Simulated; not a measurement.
# GdAg2: which magnetic order is lowest, part 2 of 2

Aim: find out whether GdAg2 carries moments, and which collinear order costs least.

Plane-wave spin-polarised DFT; first run at PBEsol with U = 6 eV on Gd f; each input names its own settings.

So far, largest site moment (μB): step 2 (order 1, typed as ferro +) 7.11; step 3 (run 2 (antiferro q=(0,0,1/2) +−)) 7.12.

In doubt: couplings from runs with rigid moments are approximate, which bears on exchange couplings and what follows from them.

## (4) Order 3, typed as antiferro q=(1/2,1/2,1/2) +−

Level of this step: PBEsol with U = 6 eV on Gd f; plane-wave spin-polarised DFT, collinear, default PAW files, self-consistent single point.

A self-consistent run from these starting moments shows which magnetic state they lead to.

The cell is doubled to 6 atoms to hold this order.

This run holds the same structure in another cell (a 5.373 → 10.746 Å, b 5.373 → 9.352 Å, c 10.746 → 3.743 Å, α 139.2 → 90.0°, β 139.2 → 69.6°, γ 59.0 → 29.5°).

input.yaml

```yaml
crystal:
  lattice:
    - [-3.743, 3.743, 9.352]
    - [0.0, 0.0, 9.352]
    - [0.0, 3.743, 0.0]
  atoms:
    - { symbol: Gd, position: [0.0, 0.0, 0.0], spin: 7.0 }
    - { symbol: Gd, position: [0.5, 0.0, 0.0], spin: -7.0 }
    - { symbol: Ag, position: [0.0, 0.327, 0.0] }
    - { symbol: Ag, position: [0.5, 0.327, 0.0] }
    - { symbol: Ag, position: [0.0, 0.673, 0.0] }
    - { symbol: Ag, position: [0.5, 0.673, 0.0] }
magnetization:
  spin_polarized: true
kpoints:
  mp_grid: { grid: [7, 14, 14] }
hamiltonian:
  xc: pbesol
  hubbard:
    sites: [{ species: Gd, l: f, u_eff: 6.0 }]
    projectors: ortho-atomic
scf:
  occupations: { method: fermi_dirac, width: 0.1 }
  lower_state_search: "off"
checkpoint:
  write: ground.run
  compress: false
  write_wavefunctions: false
  write_every: 100000
```

Command:

```bash
$ dft run input.yaml --threads 4 --pin off --max-ram 8192MiB --backend cpu --events-out ev --progress --plain --runs-dir out
```

Numbers of over 12 decimals in the logs are rounded to 6 here.

The log of the run:

```text
[...]
Crystal: 6 atoms, lattice volume = 131.022 Å³
Basis set: ecut = 420 eV, 2535 PW (Γ)
Bands: 76, of which v1, the nominal top of the filled ones, is band 56 counted from 1 (55 counted from 0)
Symmetry: 16 space group operations
[...]
k-points: 144 of 1372
[...]
Starting moments: Σ|m| = 14 μB on 2 of 6 sites
[...]
Per-site moments (μB) at R_I (Å): [(7.108849, 1.261468), (-7.108849, 1.261468), (0.000572404, 1.242935), (-0.000572404, 1.242935), (0.000572404, 1.242935), (-0.000572404, 1.242935)]
Free energy (F): -48546.333176 eV
[...]
Internal energy: -48546.238888 eV  (E = F + TS)
E sigma→0 (E₀):  -48546.286032 eV
Entropy (-TS):   -0.094288 eV (-15.715 meV/atom)
Fermi energy:    15.267150 eV
[...]
Occupation matrices written to <dir>
[key lines of the parts left out:]
SCF converged after 15 iterations
Magnetization: 0.0000 μB (56.0000 up, 56.0000 down)
```

Run time: 31 s. Hardware: 4 threads of Arm Neoverse V2, shared host; peak memory 2.2 GiB; 2 min of CPU time.

Site moment by atom:

```tsv
atom	site moment (μB)
Gd1	7.11
Gd2	-7.11
Ag3	0.00
Ag4	0.00
Ag5	0.00
Ag6	0.00
```

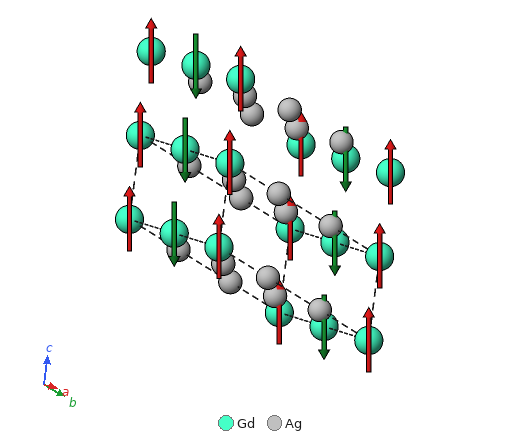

Site moment as arrows, the longest 7.11 μB. Up and down stand for the sign. Arrows give size and sign along the axis of quantisation, drawn up and down the page. The two directions have two colours. 1×1×2 cells are drawn. Some periodic images of atoms are drawn too.

The run ends antiferromagnetic, with moments up to 7.11 μB, 0.167 meV an atom below the first run in free energy.

## (5) Run 4 (antiferro q=(0,1/2,0) +−)

This order needs a doubled cell of 6 atoms.

This run holds the same structure in another cell (a 10.746 → 5.373 Å, b 9.352 → 10.746 Å, c 3.743 → 5.373 Å, α 90.0 → 139.2°, β 69.6 → 139.2°, γ 29.5 → 59.0°).

input.yaml, the sections that differ from step 4:

```yaml
crystal:
  lattice:
    - [-1.8715, 1.8715, 4.676]
    - [3.743, -3.743, 9.352]
    - [1.8715, 1.8715, -4.676]
  atoms:
    - { symbol: Gd, position: [0.0, 0.0, 0.0], spin: 7.0 }
    - { symbol: Gd, position: [0.0, 0.5, 0.0], spin: -7.0 }
    - { symbol: Ag, position: [0.327, 0.1635, 0.0] }
    - { symbol: Ag, position: [0.327, 0.6635, 0.0] }
    - { symbol: Ag, position: [0.673, 0.3365, 0.0] }
    - { symbol: Ag, position: [0.673, 0.8365, 0.0] }
kpoints:
  mp_grid: { grid: [14, 7, 14] }
# magnetization, hamiltonian, scf, checkpoint: as in step 4
```

The log of the run:

```text
[...]
Crystal: 6 atoms, lattice volume = 131.022 Å³
Basis set: ecut = 420 eV, 2555 PW (Γ), FFT grids on a1+a3, a2+2a3, a3
Bands: 76, of which v1, the nominal top of the filled ones, is band 56 counted from 1 (55 counted from 0)
Symmetry: 4 space group operations
[...]
k-points: 372 of 1372
[...]
Starting moments: Σ|m| = 14 μB on 2 of 6 sites
[...]
Per-site moments (μB) at R_I (Å): [(7.122102, 1.261468), (-7.122102, 1.261468), (-0.000871952, 1.242935), (0.000871952, 1.242935), (0.000871952, 1.242935), (-0.000871952, 1.242935)]
Free energy (F): -48546.341380 eV
[...]
Internal energy: -48546.249288 eV  (E = F + TS)
E sigma→0 (E₀):  -48546.295334 eV
Entropy (-TS):   -0.092092 eV (-15.349 meV/atom)
Fermi energy:    15.268429 eV
[...]
Occupation matrices written to <dir>
[key lines of the parts left out:]
SCF converged after 15 iterations
Magnetization: 0.0000 μB (56.0000 up, 56.0000 down)
```

Wall time 81 s (4 threads); peak memory 4.7 GiB.

The run ends antiferromagnetic, with moments up to 7.12 μB, 1.53 meV an atom below the first run in free energy.

## (6) Ranking

Lowest of the starts tried; no proof of the ground state. Ranking, by row:

```tsv
typed order	final state	order kept	energy over the lowest (meV an atom)	energy (meV a magnetic atom)	largest moment (μB)	net moment (μB a cell)	atoms
antiferro q=(0,0,1/2) +-	antiferromagnetic	yes	0	0	7.123	0	6
antiferro q=(0,1/2,0) +-	antiferromagnetic	yes	0.109	0.328	7.122	0	6
antiferro q=(1/2,1/2,1/2) +-	antiferromagnetic	yes	1.477	4.43	7.109	0	6
ferro +	ferromagnetic	yes	1.643	4.93	7.106	7.28	3
```

## (7) Check by the couplings

Couplings from a run on the lowest state (rigid moments), the nearest shells, then any above a tenth of the largest J:

```tsv
pair	distance (Å)	mean J (meV)	range within the shell (meV)
Gd–Gd	3.74	-0.621	0
Gd–Gd	5.29	-0.330	0.048
Gd–Gd	5.37	-0.259	0.013
Gd–Gd	7.49	0.107	0
Gd–Gd	7.54	-0.0220	0
Gd–Gd	8.37	-0.0172	0
Gd–Gd	9.21	0.158	0.011
Gd–Gd	9.35	0.183	0
```

With E = −Σ J e·e over ordered pairs, summed pair by pair out to 11.87 Å, the orders cost (meV a magnetic atom):

```tsv
typed order	self-consistent	from the couplings
antiferro q=(0,0,1/2) +-	0.0	0.0
antiferro q=(0,1/2,0) +-	0.3	1.3
antiferro q=(1/2,1/2,1/2) +-	4.4	5.2
ferro +	4.9	6.6
```

## (8) Results

```json
{
 "lowest state found": "antiferromagnetic (typed antiferro q=(0,0,1/2) +−)",
 "largest site moment in that state": "7.12 μB",
 "net moment a cell in that state": "0 μB",
 "next state": "antiferromagnetic, 0.328 meV a magnetic atom higher"
}
```

**Reading.** Of the runs that finished, the antiferromagnetic state from the start «antiferro q=(0,0,1/2) +−» lies lowest, with moments up to 7.12 μB, 0.33 meV a magnetic atom below the next, another antiferromagnetic state. The two lowest states lie so close that the mesh, the functional or spin–orbit coupling could swap them. The moments on Gd change by no more than 1 % between the orders, so they keep their size. The couplings rank the orders as the self-consistent runs do; the largest miss is 1.71 meV, on an order at 4.93 meV. These are free energies at a smearing of 0.1 eV; extrapolated to zero width the step to the next state is 1.85 meV a magnetic atom.

To bear in mind: Only free energies at a smearing of 0.1 eV are compared; with states at the Fermi level the differences shift at zero width. Only 4 distinct end states were reached, which is no proof of the ground state: further patterns and wavevectors are not in the ranking. The cell is a database entry; whether it is the phase that this substance takes at low temperature was not checked, so the results belong to this structure alone. The program's own search for lower states was off in the run that this rests on. The 4f shell is half filled, so it carries no orbital moment to first order.

[Logs and program files are shortened in this print: banners, set-up blocks, solver, clock and traceback lines can be left out without a mark of their own.]

[Logs are printed without paths, hosts, clocks, repeated set-up lines and the standing remarks that a program may print on its own settings, such as how far it seeks lower states.]

[Hosts, paths, dates, database ids (printed as entryN), source tags and the programs' standing remarks are cut or masked in the printed files.]

[Where a cell is said to come from a database of computed structures, the database is the Materials Project.]
